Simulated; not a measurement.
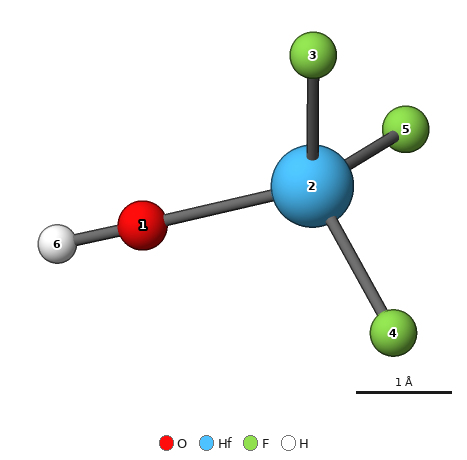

Fig. 1: The structure as given in the input (ball-and-stick view, seen at a tilt; atoms are numbered from 1 in the order of the input). Sticks mark near contacts. Bond lengths as drawn: F–Hf 1.91 Å, Hf–O 1.90 Å and H–O 0.95 Å.

Molecular dynamics, with input and output: HfHOF3

- system: HfHOF3
- method: RKS r2SCAN-d3bj/def2-SVP

The geometry comes from this level: PBE0-D4/def2-TZVP. Figures and captions count atoms from 1; the log counts them from 0 in places.

The program's output:
```
Warning: the engine holds no damping parameters fitted to this dispersion correction and functional, so the run takes those fitted to r2scan beside the three-body term, which d3bj leaves out (hamiltonian.dispersion, under Limitations)
Functional definition: r2SCAN
  name "r2SCAN"
  cite "Furness, Kaplan, Ning, Perdew & Sun, J. Phys. Chem. Lett. 11, 8208 (2020) doi:10.1021/acs.jpclett.0c02405"
  cite "Furness, Kaplan, Ning, Perdew & Sun, J. Phys. Chem. Lett. 11, 9248 (2020) doi:10.1021/acs.jpclett.0c03077"
  parent r2scan
  parameter k0 = 0.174
  parameter k1 = 0.065
  parameter a1 = 4.9479
  exchange = r2scan_x(k0 = k0, k1 = k1, a1 = a1)
  correlation = r2scan_c
959 factors; their error is unknown
mean field evaluation 1: about -11507.3235 eV, gradient 8.0e1 eV
mean field evaluation 2: about -11437.0320 eV, gradient 2.1e2 eV
mean field evaluation 4: about -11517.5702 eV, gradient 1.2e1 eV
mean field evaluation 8: about -11517.7541 eV, gradient 2.8e-1 eV
mean field evaluation 16: about -11517.7541 eV, gradient 2.1e-5 eV
mean field -11517.75414786 eV, -423.2696579199 hartree, gradient 2.1e-5 eV, S^2 0.000000; 0 other end points of the search recorded, 0 dependent functions left out
the calculation of the forces begins
reference -11517.75417485 eV, -423.2696589115 hartree; 24, 24 occupied and 69, 69 virtual orbitals, 959 factors
md step     0: t =     0.00 fs  T =  1000.0 K  F+E_penalty+E_count = -11517.77526110 eV  E_kin = 0.517040 eV  conserved = -11517.25822111 eV  (26 SCF iters)
these checks for a lower state are left out or cut short: starts, cluster_reference, orbital_swaps, neighbouring_geometries, increment
959 factors; their error is unknown
mean field -11517.76003420 eV, -423.2698742388 hartree, gradient 2.2e-5 eV, S^2 0.000000; 0 other end points of the search recorded, 0 dependent functions left out
[... from here on the field's lines of each further geometry are left out, up to the last ...]
md step     1: t =     1.00 fs  T =  1010.9 K  F+E_penalty+E_count = -11517.78110598 eV  E_kin = 0.522683 eV  conserved = -11517.25842304 eV  (28 SCF iters, 3 dispersion substeps)
md step     2: t =     2.00 fs  T =   994.9 K  F+E_penalty+E_count = -11517.77254157 eV  E_kin = 0.514415 eV  conserved = -11517.25812651 eV  (28 SCF iters, 3 dispersion substeps)
md step     3: t =     3.00 fs  T =   959.6 K  F+E_penalty+E_count = -11517.75393997 eV  E_kin = 0.496132 eV  conserved = -11517.25780775 eV  (29 SCF iters, 3 dispersion substeps)
md step     4: t =     4.00 fs  T =   913.1 K  F+E_penalty+E_count = -11517.72996571 eV  E_kin = 0.472090 eV  conserved = -11517.25787597 eV  (30 SCF iters, 3 dispersion substeps)
md step     5: t =     5.00 fs  T =   854.1 K  F+E_penalty+E_count = -11517.69961552 eV  E_kin = 0.441594 eV  conserved = -11517.25802180 eV  (29 SCF iters, 3 dispersion substeps)
md step     6: t =     6.00 fs  T =   779.4 K  F+E_penalty+E_count = -11517.66072633 eV  E_kin = 0.402995 eV  conserved = -11517.25773108 eV  (28 SCF iters, 3 dispersion substeps)
md step     7: t =     7.00 fs  T =   696.1 K  F+E_penalty+E_count = -11517.61719336 eV  E_kin = 0.359906 eV  conserved = -11517.25728784 eV  (29 SCF iters, 3 dispersion substeps)
md step     8: t =     8.00 fs  T =   614.5 K  F+E_penalty+E_count = -11517.57506448 eV  E_kin = 0.317740 eV  conserved = -11517.25732481 eV  (31 SCF iters, 3 dispersion substeps)
md step     9: t =     9.00 fs  T =   535.3 K  F+E_penalty+E_count = -11517.53424721 eV  E_kin = 0.276759 eV  conserved = -11517.25748830 eV  (31 SCF iters, 3 dispersion substeps)
md step    10: t =    10.00 fs  T =   456.0 K  F+E_penalty+E_count = -11517.49301649 eV  E_kin = 0.235786 eV  conserved = -11517.25723084 eV  (31 SCF iters, 3 dispersion substeps)
md step    11: t =    11.00 fs  T =   383.9 K  F+E_penalty+E_count = -11517.45533995 eV  E_kin = 0.198467 eV  conserved = -11517.25687266 eV  (31 SCF iters, 3 dispersion substeps)
md step    12: t =    12.00 fs  T =   328.1 K  F+E_penalty+E_count = -11517.42654329 eV  E_kin = 0.169645 eV  conserved = -11517.25689860 eV  (30 SCF iters, 3 dispersion substeps)
md step    13: t =    13.00 fs  T =   288.5 K  F+E_penalty+E_count = -11517.40633342 eV  E_kin = 0.149180 eV  conserved = -11517.25715310 eV  (30 SCF iters, 3 dispersion substeps)
md step    14: t =    14.00 fs  T =   259.2 K  F+E_penalty+E_count = -11517.39109268 eV  E_kin = 0.134008 eV  conserved = -11517.25708481 eV  (31 SCF iters, 3 dispersion substeps)
md step    15: t =    15.00 fs  T =   241.7 K  F+E_penalty+E_count = -11517.38170433 eV  E_kin = 0.124968 eV  conserved = -11517.25673653 eV  (30 SCF iters, 3 dispersion substeps)
md step    16: t =    16.00 fs  T =   243.7 K  F+E_penalty+E_count = -11517.38279852 eV  E_kin = 0.126017 eV  conserved = -11517.25678197 eV  (28 SCF iters, 3 dispersion substeps)
md step    17: t =    17.00 fs  T =   264.2 K  F+E_penalty+E_count = -11517.39376320 eV  E_kin = 0.136623 eV  conserved = -11517.25713999 eV  (49 SCF iters, 3 dispersion substeps)
md step    18: t =    18.00 fs  T =   295.1 K  F+E_penalty+E_count = -11517.40974672 eV  E_kin = 0.152586 eV  conserved = -11517.25716099 eV  (31 SCF iters, 3 dispersion substeps)
md step    19: t =    19.00 fs  T =   335.4 K  F+E_penalty+E_count = -11517.43035464 eV  E_kin = 0.173414 eV  conserved = -11517.25694087 eV  (31 SCF iters, 3 dispersion substeps)
the calculation of the forces begins
reference -11517.43776110 eV, -423.2580309209 hartree; 24, 24 occupied and 69, 69 virtual orbitals, 959 factors
959 factors; their error is unknown
mean field evaluation 192: about -11517.2754 eV, gradient 1.1e1 eV
mean field -11517.43773335 eV, -423.2580299008 hartree, gradient 5.6e-6 eV, S^2 0.000000; 1 other end points of the search recorded, 0 dependent functions left out
the calculation of the forces begins
reference -11517.43776110 eV, -423.2580309209 hartree; 24, 24 occupied and 69, 69 virtual orbitals, 959 factors
md step    20: t =    20.00 fs  T =   389.8 K  F+E_penalty+E_count = -11517.45856591 eV  E_kin = 0.201551 eV  conserved = -11517.25701455 eV  (49 SCF iters, 3 dispersion substeps)
```

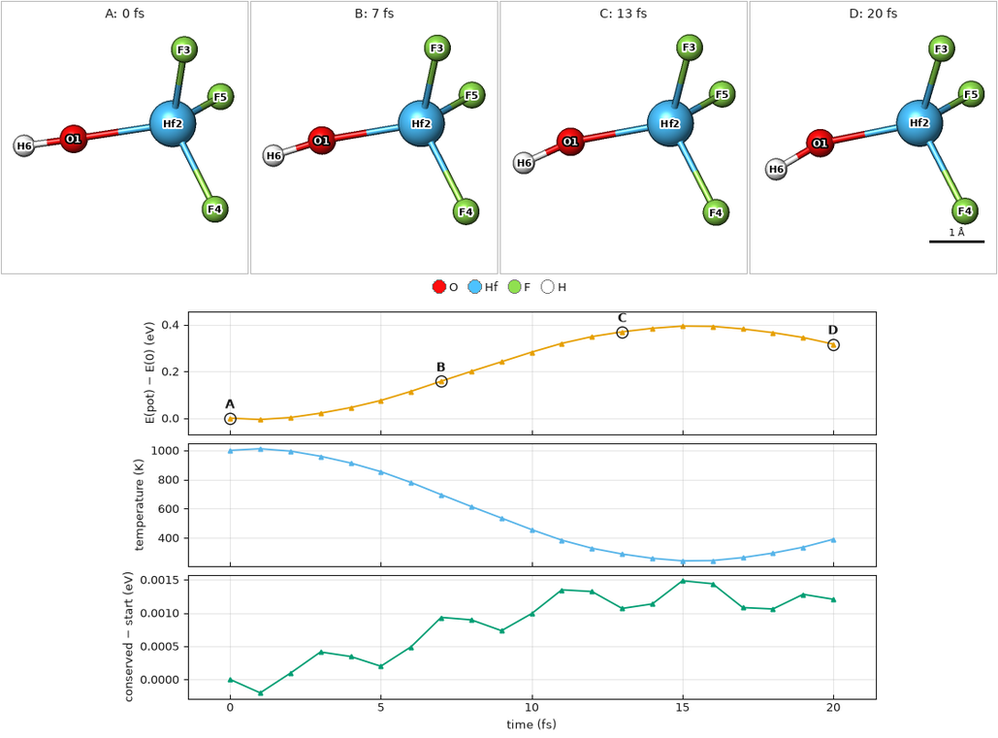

Fig. 2: Frames of the molecular dynamics (ball-and-stick, seen at a tilt) above the curves, on which the letters mark them. The trajectory kept here has 21 frames over 20 fs. The temperature starts at 1000 K, ranges from 242 to 1011 K and averages 317 K over the second half. The potential energy ends 0.317 eV above its first value. The conserved quantity stays within 0.0017 eV. After an unweighted best fit of the last frame on the first, the root-mean-square displacement is 0.18 Å.

```
Total energy: -11517.45859366 eV, -423.2587965033 hartree
Atom 0 at    -1.074363     0.680470     0.772291 Å, force    -0.080497    -0.567266    -0.023865 eV/Å
Atom 1 at     0.320866    -0.196158    -0.259856 Å, force     1.191870    -0.322323    -1.690987 eV/Å
Atom 2 at     1.631308    -1.353154     0.664585 Å, force    -1.208892     0.987234    -0.485940 eV/Å
Atom 3 at    -0.507328    -1.390397    -1.618176 Å, force     0.738533     1.232041     1.366901 eV/Å
Atom 4 at     1.399886     1.205945    -1.195167 Å, force    -1.224630    -1.447619     1.013982 eV/Å
Atom 5 at    -1.966199     0.667441     1.160280 Å, force     0.583616     0.117931    -0.180090 eV/Å
Dipole moment:    -0.579816     0.119122     0.423982 e Å
```

Trajectory as extended XYZ (Å, eV, eV/Å), 21 frames, from step=0 to step=20:
```
6
Properties=species:S:1:pos:R:3:forces:R:3 step=0 time_fs=0.0 energy=-11517.77526 temperature=1000.0
O    -0.9953    0.5808    0.8334   -0.0324   0.0197   0.0300
Hf    0.3298   -0.2021   -0.2825    0.0677  -0.0411  -0.0622
F     1.5220   -1.2621    0.7609    0.1917  -0.1716   0.1749
F    -0.4943   -1.3123   -1.5951   -0.1391  -0.1796  -0.2112
F     1.3292    1.1601   -1.1657    0.1599   0.2259  -0.1409
H    -1.6494    0.9716    1.4030   -0.2479   0.1466   0.2095
6
Properties=species:S:1:pos:R:3:forces:R:3 step=1 time_fs=1.0 energy=-11517.78111 temperature=1010.9
O    -0.9996    0.5869    0.8304   -0.2696   0.1384   0.2399
Hf    0.3289   -0.2016   -0.2808    0.2242  -0.0770  -0.2995
F     1.5311   -1.2697    0.7580    0.0175  -0.0237   0.0514
F    -0.4975   -1.3201   -1.6008    0.0035   0.0225   0.0273
F     1.3367    1.1672   -1.1705   -0.0405  -0.0350   0.0331
H    -1.6789    0.9568    1.3978    0.0649  -0.0252  -0.0523
6
Properties=species:S:1:pos:R:3:forces:R:3 step=2 time_fs=2.0 energy=-11517.77254 temperature=994.9
O    -1.0041    0.5930    0.8276   -0.5008   0.2246   0.4254
Hf    0.3281   -0.2012   -0.2791    0.3709  -0.1137  -0.5183
F     1.5401   -1.2772    0.7552   -0.1526   0.1206  -0.0662
F    -0.5008   -1.3280   -1.6065    0.1377   0.2146   0.2536
F     1.3441    1.1744   -1.1753   -0.2300  -0.2799   0.1975
H    -1.7078    0.9419    1.3921    0.3748  -0.1662  -0.2918
6
Properties=species:S:1:pos:R:3:forces:R:3 step=3 time_fs=3.0 energy=-11517.75394 temperature=959.6
O    -1.0090    0.5993    0.8251   -0.5664   0.2085   0.4648
Hf    0.3272   -0.2008   -0.2774    0.5037  -0.1485  -0.7151
F     1.5491   -1.2847    0.7524   -0.3167   0.2598  -0.1768
F    -0.5039   -1.3357   -1.6121    0.2625   0.3955   0.4656
F     1.3515    1.1814   -1.1801   -0.4072  -0.5071   0.3508
H    -1.7330    0.9253    1.3836    0.5241  -0.2081  -0.3893
6
Properties=species:S:1:pos:R:3:forces:R:3 step=4 time_fs=4.0 energy=-11517.72997 temperature=913.1
O    -1.0141    0.6057    0.8228   -0.3965   0.0834   0.3215
Hf    0.3264   -0.2004   -0.2758    0.6209  -0.1796  -0.8886
F     1.5579   -1.2920    0.7495   -0.4730   0.3922  -0.2793
F    -0.5070   -1.3433   -1.6175    0.3771   0.5636   0.6619
F     1.3586    1.1881   -1.1846   -0.5708  -0.7154   0.4920
H    -1.7533    0.9068    1.3714    0.4424  -0.1442  -0.3075
6
Properties=species:S:1:pos:R:3:forces:R:3 step=5 time_fs=5.0 energy=-11517.69962 temperature=854.1
O    -1.0195    0.6121    0.8208   -0.0246  -0.1096   0.0389
Hf    0.3257   -0.2000   -0.2742    0.7237  -0.2069  -1.0404
F     1.5665   -1.2991    0.7464   -0.6198   0.5163  -0.3724
F    -0.5098   -1.3505   -1.6225    0.4808   0.7176   0.8410
F     1.3654    1.1945   -1.1889   -0.7199  -0.9036   0.6204
H    -1.7693    0.8868    1.3563    0.1597  -0.0138  -0.0874
6
Properties=species:S:1:pos:R:3:forces:R:3 step=6 time_fs=6.0 energy=-11517.66073 temperature=779.4
O    -1.0249    0.6185    0.8187    0.4055  -0.2982  -0.2674
Hf    0.3249   -0.1997   -0.2727    0.8152  -0.2319  -1.1739
F     1.5747   -1.3060    0.7431   -0.7552   0.6305  -0.4549
F    -0.5124   -1.3574   -1.6271    0.5728   0.8565   1.0017
F     1.3719    1.2004   -1.1929   -0.8535  -1.0708   0.7351
H    -1.7838    0.8668    1.3403   -0.1848   0.1140   0.1595
6
Properties=species:S:1:pos:R:3:forces:R:3 step=7 time_fs=7.0 energy=-11517.61719 temperature=696.1
O    -1.0301    0.6247    0.8165    0.6779  -0.4111  -0.4491
Hf    0.3243   -0.1993   -0.2712    0.8987  -0.2565  -1.2929
F     1.5826   -1.3126    0.7397   -0.8776   0.7334  -0.5258
F    -0.5147   -1.3639   -1.6312    0.6527   0.9793   1.1428
F     1.3779    1.2058   -1.1965   -0.9713  -1.2164   0.8357
H    -1.8001    0.8478    1.3259   -0.3803   0.1713   0.2893
6
Properties=species:S:1:pos:R:3:forces:R:3 step=8 time_fs=8.0 energy=-11517.57506 temperature=614.5
O    -1.0349    0.6306    0.8140    0.6475  -0.4262  -0.4249
Hf    0.3236   -0.1990   -0.2698    0.9757  -0.2817  -1.3998
F     1.5900   -1.3188    0.7359   -0.9860   0.8241  -0.5846
F    -0.5167   -1.3699   -1.6347    0.7203   1.0857   1.2643
F     1.3835    1.2106   -1.1997   -1.0731  -1.3405   0.9222
H    -1.8200    0.8305    1.3142   -0.2844   0.1386   0.2228
6
Properties=species:S:1:pos:R:3:forces:R:3 step=9 time_fs=9.0 energy=-11517.53425 temperature=535.3
O    -1.0393    0.6363    0.8113    0.3714  -0.3863  -0.2507
Hf    0.3231   -0.1986   -0.2685    1.0457  -0.3066  -1.4948
F     1.5970   -1.3245    0.7318   -1.0803   0.9026  -0.6315
F    -0.5183   -1.3753   -1.6376    0.7761   1.1761   1.3664
F     1.3885    1.2147   -1.2024   -1.1596  -1.4440   0.9952
H    -1.8426    0.8145    1.3046    0.0467   0.0584   0.0155
6
Properties=species:S:1:pos:R:3:forces:R:3 step=10 time_fs=10.0 energy=-11517.49302 temperature=456.0
O    -1.0434    0.6418    0.8084    0.0551  -0.3545  -0.0647
Hf    0.3225   -0.1983   -0.2672    1.1063  -0.3291  -1.5767
F     1.6033   -1.3298    0.7275   -1.1608   0.9692  -0.6673
F    -0.5195   -1.3801   -1.6398    0.8210   1.2514   1.4504
F     1.3929    1.2180   -1.2046   -1.2315  -1.5286   1.0553
H    -1.8648    0.7990    1.2952    0.4099  -0.0084  -0.1969
6
Properties=species:S:1:pos:R:3:forces:R:3 step=11 time_fs=11.0 energy=-11517.45534 temperature=383.9
O    -1.0475    0.6470    0.8055   -0.1068  -0.3667   0.0192
Hf    0.3221   -0.1980   -0.2661    1.1556  -0.3467  -1.6441
F     1.6091   -1.3347    0.7228   -1.2280   1.0244  -0.6930
F    -0.5203   -1.3842   -1.6412    0.8560   1.3127   1.5174
F     1.3967    1.2206   -1.2063   -1.2900  -1.5957   1.1035
H    -1.8830    0.7835    1.2840    0.6132  -0.0280  -0.3030
6
Properties=species:S:1:pos:R:3:forces:R:3 step=12 time_fs=12.0 energy=-11517.42654 temperature=328.1
O    -1.0517    0.6520    0.8026   -0.0190  -0.4241  -0.0427
Hf    0.3217   -0.1977   -0.2650    1.1933  -0.3582  -1.6968
F     1.6143   -1.3390    0.7177   -1.2822   1.0687  -0.7090
F    -0.5206   -1.3878   -1.6419    0.8815   1.3605   1.5682
F     1.3998    1.2224   -1.2074   -1.3356  -1.6463   1.1403
H    -1.8954    0.7677    1.2698    0.5619  -0.0005  -0.2600
6
Properties=species:S:1:pos:R:3:forces:R:3 step=13 time_fs=13.0 energy=-11517.40633 temperature=288.5
O    -1.0559    0.6568    0.7996    0.3017  -0.5048  -0.2272
Hf    0.3213   -0.1975   -0.2640    1.2203  -0.3637  -1.7356
F     1.6188   -1.3427    0.7123   -1.3233   1.1018  -0.7156
F    -0.5206   -1.3906   -1.6418    0.8978   1.3949   1.6029
F     1.4023    1.2233   -1.2080   -1.3686  -1.6809   1.1660
H    -1.9024    0.7519    1.2531    0.2721   0.0527  -0.0905
6
Properties=species:S:1:pos:R:3:forces:R:3 step=14 time_fs=14.0 energy=-11517.39109 temperature=259.2
O    -1.0599    0.6613    0.7966    0.7212  -0.5774  -0.4513
Hf    0.3211   -0.1972   -0.2631    1.2387  -0.3648  -1.7628
F     1.6226   -1.3459    0.7065   -1.3508   1.1231  -0.7124
F    -0.5200   -1.3927   -1.6408    0.9048   1.4158   1.6213
F     1.4040    1.2233   -1.2079   -1.3887  -1.6993   1.1803
H    -1.9068    0.7366    1.2356   -0.1251   0.1026   0.1248
6
Properties=species:S:1:pos:R:3:forces:R:3 step=15 time_fs=15.0 energy=-11517.38170 temperature=241.7
O    -1.0635    0.6654    0.7932    1.0151  -0.6159  -0.5955
Hf    0.3209   -0.1970   -0.2624    1.2507  -0.3638  -1.7801
F     1.6258   -1.3485    0.7003   -1.3639   1.1321  -0.6990
F    -0.5190   -1.3941   -1.6391    0.9018   1.4223   1.6227
F     1.4051    1.2226   -1.2073   -1.3957  -1.7007   1.1829
H    -1.9124    0.7223    1.2192   -0.4080   0.1260   0.2690
6
Properties=species:S:1:pos:R:3:forces:R:3 step=16 time_fs=16.0 energy=-11517.38280 temperature=243.7
O    -1.0664    0.6691    0.7895    0.9973  -0.6168  -0.5740
Hf    0.3207   -0.1968   -0.2617    1.2570  -0.3619  -1.7885
F     1.6283   -1.3506    0.6938   -1.3620   1.1281  -0.6752
F    -0.5175   -1.3947   -1.6365    0.8888   1.4139   1.6065
F     1.4054    1.2209   -1.2060   -1.3890  -1.6847   1.1735
H    -1.9219    0.7092    1.2054   -0.3921   0.1214   0.2578
6
Properties=species:S:1:pos:R:3:forces:R:3 step=17 time_fs=17.0 energy=-11517.39376 temperature=264.2
O    -1.0688    0.6725    0.7855    0.6799  -0.5985  -0.4068
Hf    0.3207   -0.1966   -0.2611    1.2568  -0.3589  -1.7868
F     1.6300   -1.3520    0.6870   -1.3452   1.1112  -0.6413
F    -0.5156   -1.3947   -1.6331    0.8657   1.3904   1.5726
F     1.4051    1.2184   -1.2042   -1.3685  -1.6511   1.1518
H    -1.9352    0.6973    1.1941   -0.0887   0.1068   0.1105
6
Properties=species:S:1:pos:R:3:forces:R:3 step=18 time_fs=18.0 energy=-11517.40975 temperature=295.1
O    -1.0708    0.6755    0.7812    0.2621  -0.5813  -0.1985
Hf    0.3207   -0.1964   -0.2606    1.2475  -0.3527  -1.7721
F     1.6311   -1.3530    0.6798   -1.3137   1.0818  -0.5980
F    -0.5133   -1.3939   -1.6289    0.8327   1.3522   1.5212
F     1.4040    1.2150   -1.2017   -1.3343  -1.6003   1.1181
H    -1.9493    0.6863    1.1839    0.3056   0.1004  -0.0706
6
Properties=species:S:1:pos:R:3:forces:R:3 step=19 time_fs=19.0 energy=-11517.43036 temperature=335.4
O    -1.0725    0.6782    0.7767   -0.0340  -0.5725  -0.0535
Hf    0.3207   -0.1963   -0.2602    1.2265  -0.3411  -1.7411
F     1.6315   -1.3533    0.6723   -1.2682   1.0403  -0.5460
F    -0.5105   -1.3925   -1.6239    0.7903   1.2994   1.4526
F     1.4023    1.2109   -1.1987   -1.2864  -1.5325   1.0722
H    -1.9605    0.6764    1.1730    0.5717   0.1064  -0.1842
6
Properties=species:S:1:pos:R:3:forces:R:3 step=20 time_fs=20.0 energy=-11517.45857 temperature=389.8
O    -1.0744    0.6805    0.7723   -0.0805  -0.5673  -0.0239
Hf    0.3209   -0.1962   -0.2599    1.1919  -0.3223  -1.6910
F     1.6313   -1.3532    0.6646   -1.2089   0.9872  -0.4859
F    -0.5073   -1.3904   -1.6182    0.7385   1.2320   1.3669
F     1.3999    1.2059   -1.1952   -1.2246  -1.4476   1.0140
H    -1.9662    0.6674    1.1603    0.5836   0.1179  -0.1801
```

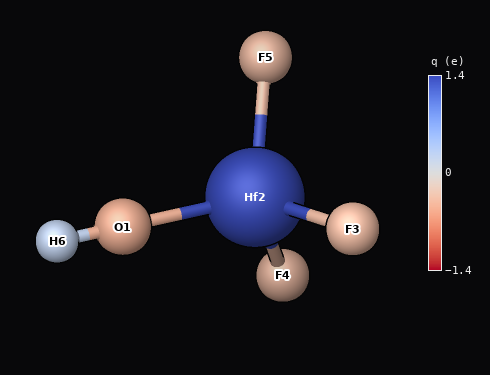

Fig. 3: Mulliken charges, as the colour of each atom (ball-and-stick view, seen at a tilt; atoms are numbered from 1 in the order of the input). By element: O −0.47, Hf +1.37, F −0.38 and H +0.24 e.

The run was set up as follows.

Input file:
```yaml
crystal:
  periodic: [false, false, false]
  atoms:
    - {symbol: O, position_ang: [-0.995255, 0.580849, 0.833375]}
    - {symbol: Hf, position_ang: [0.329756, -0.202065, -0.282547]}
    - {symbol: F, position_ang: [1.522027, -1.262144, 0.760858]}
    - {symbol: F, position_ang: [-0.494316, -1.312276, -1.595074]}
    - {symbol: F, position_ang: [1.329208, 1.160070, -1.165677]}
    - {symbol: H, position_ang: [-1.649418, 0.971566, 1.402964]}
basis:
  gaussian: {orbitals: def2-SVP}
hamiltonian: {xc: {name: r2SCAN}, dispersion: d3bj}
md: {timestep: 1 fs, n_steps: 20, ensemble: nve, temperature: 1000, initial_velocities: maxwell_boltzmann, seed: 883}
```

Launch command:
```bash
dft run in.yaml --threads 4 --pin off --events-out ev --progress --plain --max-ram 10444MiB
```

Summary:

| quantity | value |
| --- | --- |
| outcome | finished |
| mean temperature over the second half | 317 K |
| trajectory | 20 steps, 20 fs |
| ensemble | nve |
| temperature in the input | 1000 K |
| time step | 1 fs |
| potential energy (last step) | −11517.4586 eV |
| mean-field energy (last step) | −11517.4378 eV |
| dispersion energy (last step) | −0.0208 eV |
| SCF solution under orbital rotations (last step) | stable |
| largest force (length of the vector) (last step) | 2.150 eV/Å |
| dipole moment (last step) | 3.50 D |
| hardware | 4 threads of Intel Xeon @ 2.60GHz, 23 GiB of memory available, shared host |
| wall time | 28 s (CPU time 1.7 min) |
| peak memory | 0.22 GiB |

Remarks:

The program warns: the dispersion correction has no parameters fitted for this combination and takes those fitted for r2SCAN with other terms. So short a trajectory is not equilibrated.
